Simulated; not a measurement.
# ZnH₂O₂ and CdH₂O₂: how the bands change down the column

ZnH₂O₂ and CdH₂O₂ in single layers of one structure, both calculated with the PBE functional. They differ in one element alone, Zn and Cd, which stand in one column of the periodic table. Each panel has its zero at its own valence-band top.

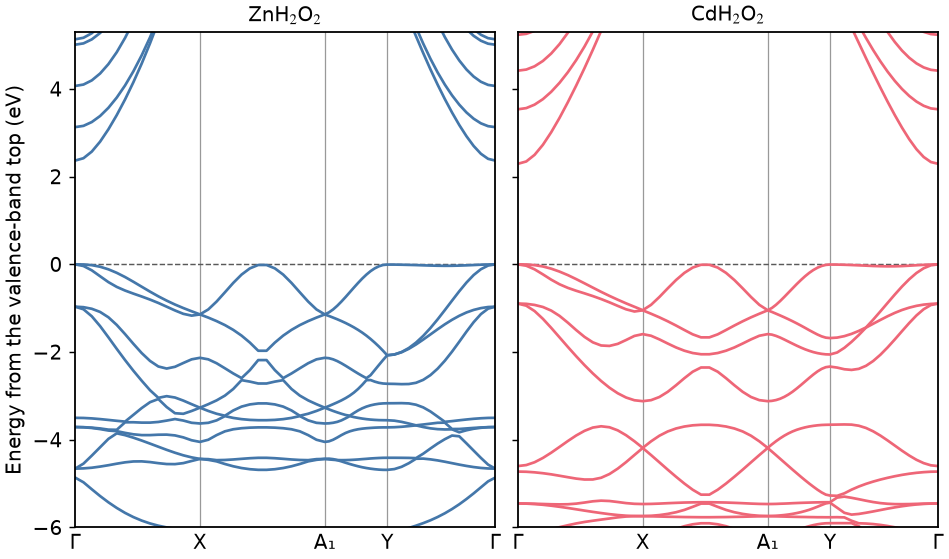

```
compound  a (Å)  gap on the path (eV)    kind  valence top  conduction bottom
  ZnH₂O₂   3.24                  2.37  direct            Γ                  Γ
  CdH₂O₂   3.58                  2.29  direct            Γ                  Γ
```

From ZnH₂O₂ to CdH₂O₂ the gap falls, from 2.37 to 2.29 eV. Both gaps are direct on this path. Spin–orbit coupling is left out, which matters most for the heaviest of them.

Wall times of the underlying runs (SCF and bands, PBE, 5 atoms, k-mesh 9×9×1, cutoff 420 eV), on shared hosts:

| formula | hardware | wall time |
| --- | --- | --- |
| ZnH2O2 | 4 threads of Intel Xeon 6975P-C (Granite Rapids) | 1.5 s |
| CdH2O2 | 4 threads of Intel Xeon Platinum 8488C (Sapphire Rapids) | 4.4 s |
